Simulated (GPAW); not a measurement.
# Local fields in the response of NaH

NaH (space group Fm3̄m, No. 225); a = 4.880 Å. The run used PBE in GPAW, with local fields in the random-phase approximation (RPA), on a mesh of 12 × 12 × 12 k-points, with Lorentzian lines of 0.30 eV full width, widened afterwards by a Gaussian of 0.45 eV to dampen the ripples of the k-mesh.

An outer field makes the electrons answer unevenly within the cell, and that unevenness acts back on them. Leaving it out gives the dashed curve.

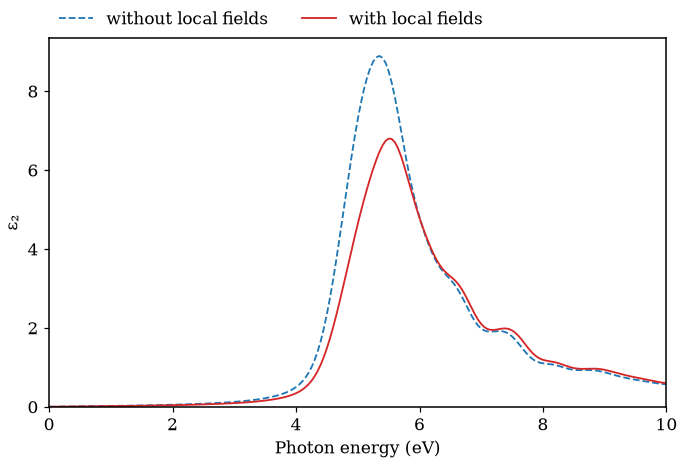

Local fields take the electrons' dielectric constant ε∞ from 3.12 to 2.81, a change of −9.9 %. Below 6.0 eV they shrink the area under ε₂ by 26 %; above it ε₂ grows, so strength moves to higher energies. The tallest peak of ε₂ stays near 5.5 eV while its height goes from 8.89 to 6.80.

Weak waves in the curves can still stem from the k-mesh. No excitons are included, and in a crystal with so wide a gap they dominate the measured onset. The smallest gap of all, 3.72 eV on the mesh, is indirect; the weak absorption that sets in there needs phonons and is missing here. PBE as a rule gives too small gaps, so direct absorption probably starts at a higher energy in the real crystal.

Unless a measurement is named, the values are calculated.

Wall times in the study that this comes from, which may hold more runs than are used here (GPAW, PBE, NaH, 2 atoms, cutoff 500 eV), all on 1 thread of Arm Neoverse N1, shared host:

| run | k-mesh | local-field cutoff | wall time |
| --- | --- | --- | --- |
| SCF | 8×8×8 | – | 7.4 s |
| states at fixed density | 12×12×12 | – | 62 s |
| dielectric function | 12×12×12 | 60 eV | 8 s |

Each time is that of one step. Some steps read the files of earlier runs, which need not all be listed here.
